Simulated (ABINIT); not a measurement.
# CsPbCl3 (Pm-3m): G0W0 with and without spin-orbit coupling

Is the spin-orbit change of the gap of CsPbCl3 (Pm-3m) the same in DFT and in GW?

Method: PBE and many-body steps on it, plane waves, in ABINIT 10.8.3.

## (1) Starting point

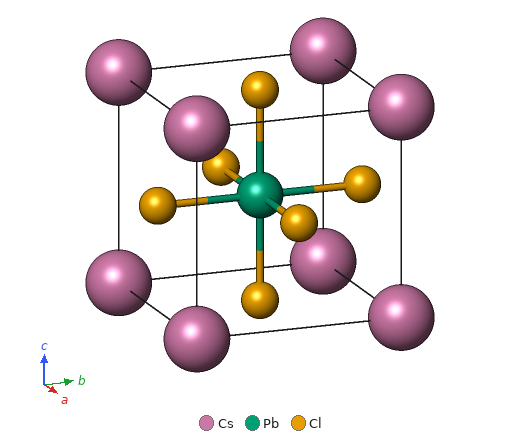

The cell as given, slightly off an axis (caesium pink, lead teal, chlorine orange). Some periodic images of atoms are drawn too.

The cell and positions come from the Crystallography Open Database and are kept as given unless a step says otherwise. Spin-orbit coupling is left out unless a step names it.

## (2) Empty states on the mesh, 2×2×2 mesh, 202 bands

This step: ABINIT 10.8.3; DFT, PBE, plane waves, norm-conserving pseudopotentials.

The sums over transitions need many empty states on a uniform mesh; this step solves for them.

run.abi

```
acell 3*1.0 Angstrom
rprim 
  5.605000000000 0.000000000000 0.000000000000
  0.000000000000 5.605000000000 0.000000000000
  0.000000000000 0.000000000000 5.605000000000
ntypat 3
znucl 55 82 17
natom 5
typat 1 2 3 3 3
xred 
  0.000000000000 0.000000000000 0.000000000000
  0.500000000000 0.500000000000 0.500000000000
  0.500000000000 0.500000000000 0.000000000000
  0.000000000000 0.500000000000 0.500000000000
  0.500000000000 0.000000000000 0.500000000000
pp_dirpath "pseudos"
pseudos "Cs.upf, Pb.upf, Cl.upf"
ecut 32
ngkpt 2 2 2
nshiftk 1
shiftk 0 0 0
kptopt 1
chksymbreak 0
iscf -2
irdden 1
istwfk *1
nband 202
nbdbuf 18
tolwfr 1e-09
nstep 60
prtvol 0
indata_prefix "in"
outdata_prefix "out"
tmpdata_prefix "tmp"
```

Launch:

```sh
> OMP_NUM_THREADS=1 mpirun -n 4 abinit run.abi > log
```

Numbers of over 12 decimals in the logs are rounded to 6 here.

Log:

```text
.Version 10.8.3 of ABINIT. v10.8.2 released Aug 2026.

 Symmetries : space group Pm -3 m (#221); Bravais cP (primitive cubic)
[... echo of the input left out ...]
== DATASET  1 ==================================================================
-   mpi_nproc: 4, omp_nthreads: 1 (-1 if OMP is not activated)

--- !DatasetInfo
iteration_state: {dtset: 1, }
dimensions: {natom: 5, nkpt: 4, mband: 202, nsppol: 1, nspinor: 1, nspden: 1, mpw: 10280, }
cutoff_energies: {ecut:  32.0, pawecutdg:  -1.0, }
[...]
1.82368    1.82368    1.82368    1.83763    1.86660    1.91410    1.91411    1.91414
   1.91511    1.91511    1.91513    1.92959    1.92963    1.94325    1.94346    1.94672
   1.94690    1.94851
 prteigrs : prtvol=0 or 1, do not print more k-points.

== END DATASET(S) ==============================================================
================================================================================

 -outvars: echo values of variables after computation  --------
            nband         202
             nkpt           4
          spgroup         221
 [... the other variables as echoed above ...]

 Calculation completed.
```

The job ended after 2.3 min (4 MPI ranks of Arm Neoverse V1, shared host; peak memory 0.54 GiB; 8.1 min of CPU time).

Numbers from this step:

```yaml
gap: 1.932 eV
k_of_the_valence_top: 0.5, 0.5, 0.5
k_of_the_conduction_bottom: 0.5, 0.5, 0.5
least_direct_gap: 1.932 eV
k_points_computed: 4
lowest_point_of_the_top_converged_band_above_the_valence_top: 46.75 eV
```

On this mesh the gap is 1.932 eV.

The density comes from a self-consistent run that is not shown.

## (3) Screening, 2×2×2 mesh, 184 bands, screening to 119.7 eV

The RPA dielectric matrix is built and inverted for each q.

This step: RPA screening on PBE, plane waves, norm-conserving pseudopotentials.

Changes to run.abi since step 2:

```diff
@@ -23,10 +23,11 @@
 chksymbreak 0
-iscf -2
-irdden 1
 istwfk *1
-nband 202
-nbdbuf 18
-tolwfr 1e-09
-nstep 60
-prtvol 0
+occopt 1
+irdwfk 1
+optdriver 3
+nband 184
+ecuteps 4.4
+inclvkb 0
+awtr 1
+symchi 1
 indata_prefix "in"
```

Log:

```text
.Version 10.8.3 of ABINIT. v10.8.2 released Aug 2026.

 Symmetries : space group Pm -3 m (#221); Bravais cP (primitive cubic)
[... echo of the input left out ...]
== DATASET  1 ==================================================================
-   mpi_nproc: 4, omp_nthreads: 1 (-1 if OMP is not activated)

--- !DatasetInfo
iteration_state: {dtset: 1, }
dimensions: {natom: 5, nkpt: 4, mband: 184, nsppol: 1, nspinor: 1, nspden: 1, mpw: 10280, }
cutoff_energies: {ecut:  32.0, pawecutdg:  -1.0, }
electrons: {nelect:   5.20000000E+01, charge:   0.00000000E+00, occopt:   1.00000000E+00, tsmear:   1.00000000E-02, }

 SCREENING: Calculation of the susceptibility and dielectric matrices

 Based on a program developped by R.W. Godby, V. Olevano, G. Onida, and L. Reining.
 Incorporated in ABINIT by V. Olevano, G.-M. Rignanese, and M. Torrent.
.Using double precision arithmetic ; gwpc =  8

[... cell and pseudopotentials left out ...]
--------------------------------------------------------------------------------

 ==== K-mesh for the wavefunctions ====
 Number of points in the irreducible wedge :     4
[... list of points left out ...]
 Together with 48 symmetry operations and time-reversal symmetry
 yields     8 points in the full Brillouin Zone.

 ==== Q-mesh for the screening function ====
 Number of points in the irreducible wedge :     4
[... list of points left out ...]
 Together with 48 symmetry operations and time-reversal symmetry
 yields     8 points in the full Brillouin Zone.

 setmesh: FFT mesh size selected  =    40x   40x   40
          total number of points  =        64000

 vcoul_init : cutoff-mode = AUXILIARY_FUNCTION
 q-points for optical limit:   1
     1)      0.000010    0.000020    0.000030

- screening: taking advantage of time-reversal symmetry
- Maximum band index for partially occupied states nbvw = 26
- Remaining bands to be divided among processors   nbcw = 158
- Number of bands treated by each node ~39

 Number of electrons calculated from density =   52.0000; Expected =   52.0000
 average of density, n =  0.043760
 r_s =    1.7604
 omega_plasma =   20.1788 [eV]

 calculating chi0 at frequencies [eV] :
  1    0.000000E+00    0.000000E+00
  2    0.000000E+00    2.017881E+01

--------------------------------------------------------------------------------
  q-point number  1        q = ( 0.000000, 0.000000, 0.000000) [r.l.u.]
--------------------------------------------------------------------------------
[... chi0 elements left out ...]
 For q-point:  0.000010 0.000020 0.000030
  dielectric constant =   7.4008
  dielectric constant without local fields =   8.4619

  Average fulfillment of the sum rule on Im[epsilon] for q-point    1 :     65.43  [%]
[... wings left out ...]
  q-point number  2        q = ( 0.500000, 0.000000, 0.000000) [r.l.u.]
--------------------------------------------------------------------------------
[... chi0 elements left out ...]
  Average fulfillment of the sum rule on Im[epsilon] for q-point    2 :     71.85  [%]

 [... 2 further q-points ...]
```

The job ended after 42 s (4 MPI ranks; peak memory 1.6 GiB; 2.6 min of CPU time).

Numbers from this step:

```yaml
eps_infinity_with_local_fields_on_this_mesh_along_the_program_s_q_direction: 7.401
the_same_without_local_fields: 8.462
plasma_frequency: 20.18 eV
plane_waves_in_the_screening_matrix: 515
```

Local fields lower ε∞ by 13 %. On a Γ-centred mesh this coarse the value itself is usually too large, while a short band sum pulls it down.

## (4) Scalar-relativistic

The self-energy is evaluated for the states that the input lists, and the levels follow from it, in one-shot runs by the linearised quasiparticle equation.

This step: G0W0 on PBE, plane waves, norm-conserving pseudopotentials.

Changes to run.abi since step 3:

```diff
@@ -26,8 +26,17 @@
 irdwfk 1
-optdriver 3
+optdriver 4
 nband 184
+gwcalctyp 0
+ecutsigx 32
+symsigma 1
+nkptgw 2
+kptgw 
+  0.5000000000 0.5000000000 0.5000000000
+  0.0000000000 0.0000000000 0.0000000000
+bdgw 
+  23 29
+  24 29
 ecuteps 4.4
-inclvkb 0
-awtr 1
-symchi 1
+irdscr 1
+ppmodel 1
 indata_prefix "in"
```

Log:

```text
.Version 10.8.3 of ABINIT. v10.8.2 released Aug 2026.

 Symmetries : space group Pm -3 m (#221); Bravais cP (primitive cubic)
[... echo of the input left out ...]
== DATASET  1 ==================================================================
-   mpi_nproc: 4, omp_nthreads: 1 (-1 if OMP is not activated)

--- !DatasetInfo
iteration_state: {dtset: 1, }
dimensions: {natom: 5, nkpt: 4, mband: 184, nsppol: 1, nspinor: 1, nspden: 1, mpw: 10280, }
cutoff_energies: {ecut:  32.0, pawecutdg:  -1.0, }
electrons: {nelect:   5.20000000E+01, charge:   0.00000000E+00, occopt:   1.00000000E+00, tsmear:   1.00000000E-02, }

 SIGMA: Calculation of the GW corrections

 Based on a program developped by R.W. Godby, V. Olevano, G. Onida, and L. Reining.
 Incorporated in ABINIT by V. Olevano, G.-M. Rignanese, and M. Torrent.
.Using double precision arithmetic ; gwpc =  8

[... cell and pseudopotentials left out ...]
--------------------------------------------------------------------------------

 ==== K-mesh for the wavefunctions ====
 Number of points in the irreducible wedge :     4
[... list of points left out ...]
 Together with 48 symmetry operations and time-reversal symmetry
 yields     8 points in the full Brillouin Zone.

 ==== Q-mesh for screening function ====
 Number of points in the irreducible wedge :     4
[... list of points left out ...]
 Together with 48 symmetry operations and time-reversal symmetry
 yields     8 points in the full Brillouin Zone.

 vcoul_init : cutoff-mode = AUXILIARY_FUNCTION
 q-points for optical limit:   1
     1)      0.000010    0.000020    0.000030
 setmesh: FFT mesh size selected  =    54x   54x   54
          total number of points  =       157464

 Number of electrons calculated from density =   52.0000; Expected =   52.0000
 average of density, n =  0.043760
 r_s =    1.7604
 omega_plasma =   20.1788 [eV]

 === KS Band Gaps ===
  >>>> For spin  1
   Minimum direct gap =   1.9318 [eV], located at k-point      :   0.5000  0.5000  0.5000
   Fundamental gap    =   1.9318 [eV], Top of valence bands at :   0.5000  0.5000  0.5000
                                       Bottom of conduction at :   0.5000  0.5000  0.5000
 SIGMA fundamental parameters:
 PLASMON POLE MODEL  1
 number of plane-waves for SigmaX                10251
 number of plane-waves for SigmaC and W            515
 number of plane-waves for wavefunctions         10251
 number of bands                                   184
 number of independent spin polarizations            1
 number of spinorial components                      1
 number of k-points in IBZ                           4
 number of q-points in IBZ                           4
 number of symmetry operations                      48
 number of k-points in BZ                            8
 number of q-points in BZ                            8
 number of frequencies for dSigma/dE                 9
 frequency step for dSigma/dE [eV]                0.25
 number of omega for Sigma on real axis              0
 max omega for Sigma on real axis  [eV]           0.00
 zcut for avoiding poles [eV]                     0.10

 EPSILON^-1 parameters (SCR file):
 dimension of the eps^-1 matrix on file            515
 dimension of the eps^-1 matrix used               515
 number of plane-waves for wavefunctions         10251
 number of bands                                   184
 number of q-points in IBZ                           4
 number of frequencies                               2
 number of real frequencies                          1
 number of imag frequencies                          1

 matrix elements of self-energy operator (all in [eV])

 Perturbative Calculation

--- !SelfEnergy_ee
iteration_state: {dtset: 1, }
kpoint     : [   0.500,    0.500,    0.500, ]
spin       : 1
KS_gap     :    1.932
QP_gap     :    3.182
Delta_QP_KS:    1.250
data: !SigmaeeData |
     Band     E0 <VxcDFT>   SigX SigC(E0)      Z dSigC/dE  Sig(E)    E-E0       E
       23   0.573 -14.257 -18.504   3.045   0.775  -0.290 -15.188  -0.932  -0.359
       24   0.573 -14.257 -18.504   3.045   0.775  -0.290 -15.188  -0.932  -0.359
       25   0.573 -14.257 -18.504   3.045   0.775  -0.290 -15.188  -0.932  -0.359
       26   2.787 -15.725 -17.975   1.730   0.796  -0.256 -16.139  -0.414   2.373
       27   4.719 -10.379  -6.296  -3.069   0.824  -0.213  -9.543   0.836   5.555
       28   4.719 -10.379  -6.296  -3.069   0.824  -0.213  -9.543   0.836   5.555
[...]
--- !SelfEnergy_ee
iteration_state: {dtset: 1, }
kpoint     : [   0.000,    0.000,    0.000, ]
spin       : 1
KS_gap     :    5.879
QP_gap     :    7.120
Delta_QP_KS:    1.241
data: !SigmaeeData |
     Band     E0 <VxcDFT>   SigX SigC(E0)      Z dSigC/dE  Sig(E)    E-E0       E
[...]
27   6.131  -6.348  -2.686  -3.295   0.845  -0.183  -6.038   0.310   6.441
       28   7.070  -6.633  -2.878  -3.180   0.846  -0.182  -6.147   0.486   7.556
       29   7.070  -6.633  -2.878  -3.180   0.846  -0.182  -6.147   0.486   7.556

== END DATASET(S) ==============================================================
================================================================================

 -outvars: echo values of variables after computation  --------
           etotal      0.0000000000E+00
            nband         184
             nkpt           4
          spgroup         221
 [... the other variables as echoed above ...]

 Calculation completed.
```

It took 45 s on 4 MPI ranks; peak memory 1.7 GiB; 2.8 min of CPU time.

This step gave:

```
G0W0 gap on the points computed              : 3.182 eV
starting gap on the mesh                     : 1.932 eV
k of the valence top                         : 0.5, 0.5, 0.5
k of the conduction bottom                   : 0.5, 0.5, 0.5
Z at the valence top                         : 0.796
Z at the conduction bottom                   : 0.824
least direct G0W0 gap on the computed points : 3.182 eV
```

The gap on the mesh goes from 1.93 eV to 3.18 eV, a correction of +1.25 eV.

## (5) Empty states on the mesh, 2×2×2 mesh, 404 bands

This step: DFT, PBE with spin-orbit coupling, plane waves, norm-conserving pseudopotentials.

Changes to run.abi since step 4:

```diff
@@ -18,2 +18,3 @@
 ecut 32
+nspinor 2
 ngkpt 2 2 2
@@ -23,20 +24,10 @@
 chksymbreak 0
+iscf -2
+irdden 1
 istwfk *1
-occopt 1
-irdwfk 1
-optdriver 4
-nband 184
-gwcalctyp 0
-ecutsigx 32
-symsigma 1
-nkptgw 2
-kptgw 
-  0.5000000000 0.5000000000 0.5000000000
-  0.0000000000 0.0000000000 0.0000000000
-bdgw 
-  23 29
-  24 29
-ecuteps 4.4
-irdscr 1
-ppmodel 1
+nband 404
+nbdbuf 36
+tolwfr 1e-09
+nstep 60
+prtvol 0
 indata_prefix "in"
```

Log:

```text
.Version 10.8.3 of ABINIT. v10.8.2 released Aug 2026.

 Symmetries : space group Pm -3 m (#221); Bravais cP (primitive cubic)
[... echo of the input left out ...]
== DATASET  1 ==================================================================
-   mpi_nproc: 4, omp_nthreads: 1 (-1 if OMP is not activated)

--- !DatasetInfo
iteration_state: {dtset: 1, }
dimensions: {natom: 5, nkpt: 4, mband: 404, nsppol: 1, nspinor: 2, nspden: 1, mpw: 10280, }
cutoff_energies: {ecut:  32.0, pawecutdg:  -1.0, }
[...]
1.91502    1.91503    1.91503    1.91506    1.91560    1.91560    1.92978    1.92980
   1.92982    1.93007    1.94103    1.94139    1.94321    1.94340    1.94379    1.94411
   1.94426    1.94448    1.94805    1.95826
 prteigrs : prtvol=0 or 1, do not print more k-points.

== END DATASET(S) ==============================================================
================================================================================

 -outvars: echo values of variables after computation  --------
            nband         404
             nkpt           4
          spgroup         221
 [... the other variables as echoed above ...]

 Calculation completed.
```

Run time: 15 min. Hardware: 4 MPI ranks; peak memory 0.97 GiB; 61 min of CPU time.

Numbers from this step:

| Property | Result |
| --- | --- |
| gap | 0.6966 eV |
| k of the valence top | 0.5, 0.5, 0.5 |
| k of the conduction bottom | 0.5, 0.5, 0.5 |
| least direct gap | 0.6966 eV |
| k points computed | 4 |
| lowest point of the top converged band, above the valence top | 46.63 eV |

On this mesh the gap is 0.697 eV.

The density comes from a self-consistent run that is not shown, made with spin-orbit coupling and fully relativistic files.

## (6) Screening, 2×2×2 mesh, 368 bands, screening to 119.7 eV

This step: RPA screening on PBE with spin-orbit coupling, plane waves, norm-conserving pseudopotentials.

Changes to run.abi since step 5:

```diff
@@ -24,10 +24,11 @@
 chksymbreak 0
-iscf -2
-irdden 1
 istwfk *1
-nband 404
-nbdbuf 36
-tolwfr 1e-09
-nstep 60
-prtvol 0
+occopt 1
+irdwfk 1
+optdriver 3
+nband 368
+ecuteps 4.4
+inclvkb 0
+awtr 1
+symchi 1
 indata_prefix "in"
```

Log:

```text
.Version 10.8.3 of ABINIT. v10.8.2 released Aug 2026.

 Symmetries : space group Pm -3 m (#221); Bravais cP (primitive cubic)
[... echo of the input left out ...]
== DATASET  1 ==================================================================
-   mpi_nproc: 4, omp_nthreads: 1 (-1 if OMP is not activated)

--- !DatasetInfo
iteration_state: {dtset: 1, }
dimensions: {natom: 5, nkpt: 4, mband: 368, nsppol: 1, nspinor: 2, nspden: 1, mpw: 10280, }
cutoff_energies: {ecut:  32.0, pawecutdg:  -1.0, }
electrons: {nelect:   5.20000000E+01, charge:   0.00000000E+00, occopt:   1.00000000E+00, tsmear:   1.00000000E-02, }

 SCREENING: Calculation of the susceptibility and dielectric matrices

 Based on a program developped by R.W. Godby, V. Olevano, G. Onida, and L. Reining.
 Incorporated in ABINIT by V. Olevano, G.-M. Rignanese, and M. Torrent.
.Using double precision arithmetic ; gwpc =  8

[... cell and pseudopotentials left out ...]
--------------------------------------------------------------------------------

 ==== K-mesh for the wavefunctions ====
 Number of points in the irreducible wedge :     4
[... list of points left out ...]
 Together with 48 symmetry operations and time-reversal symmetry
 yields     8 points in the full Brillouin Zone.

 ==== Q-mesh for the screening function ====
 Number of points in the irreducible wedge :     4
[... list of points left out ...]
 Together with 48 symmetry operations and time-reversal symmetry
 yields     8 points in the full Brillouin Zone.

 setmesh: FFT mesh size selected  =    40x   40x   40
          total number of points  =        64000

 vcoul_init : cutoff-mode = AUXILIARY_FUNCTION
 q-points for optical limit:   1
     1)      0.000010    0.000020    0.000030

- screening: taking advantage of time-reversal symmetry
- Maximum band index for partially occupied states nbvw = 52
- Remaining bands to be divided among processors   nbcw = 316
- Number of bands treated by each node ~79

 Number of electrons calculated from density =   52.0000; Expected =   52.0000
 average of density, n =  0.043760
 r_s =    1.7604
 omega_plasma =   20.1788 [eV]

 calculating chi0 at frequencies [eV] :
  1    0.000000E+00    0.000000E+00
  2    0.000000E+00    2.017881E+01

--------------------------------------------------------------------------------
  q-point number  1        q = ( 0.000000, 0.000000, 0.000000) [r.l.u.]
--------------------------------------------------------------------------------
[... chi0 elements left out ...]
 For q-point:  0.000010 0.000020 0.000030
  dielectric constant =  23.8491
  dielectric constant without local fields =  26.5035

  Average fulfillment of the sum rule on Im[epsilon] for q-point    1 :     66.16  [%]
[... wings left out ...]
  q-point number  2        q = ( 0.500000, 0.000000, 0.000000) [r.l.u.]
--------------------------------------------------------------------------------
[... chi0 elements left out ...]
  Average fulfillment of the sum rule on Im[epsilon] for q-point    2 :     73.19  [%]

 [... 2 further q-points ...]
```

It took 4 min on 4 MPI ranks; peak memory 5.2 GiB.

This step gave:

```yaml
eps_infinity_with_local_fields_on_this_mesh_along_the_program_s_q_direction: 23.85
the_same_without_local_fields: 26.50
plasma_frequency: 20.18 eV
plane_waves_in_the_screening_matrix: 515
```

(Continued in part 2 of 2.)

[Paths, hosts, dates, memory and timing lines, banners, echoed tables and standing remarks are left out of the program output.]

[Logs are printed without paths, hosts, clocks, repeated set-up lines and the standing remarks that a program may print on its own settings, such as how far it seeks lower states.]

[Runs of the session that timed out or met a known fault of the program may be left out.]

[Hosts, paths, dates, database ids (printed as entryN), source tags and the programs' standing remarks are cut or masked in the printed files.]

[G0W0 gaps are taken among the corrected bands and points alone; a level outside them can change the order at an edge.]

[Where the unnamed code stands beside ABINIT at settings called matched, ABINIT's density can come from a denser mesh and the files from another edition; pairs whose starting gaps differed by over 0.03 eV were left out, so agreement reads better than it is.]
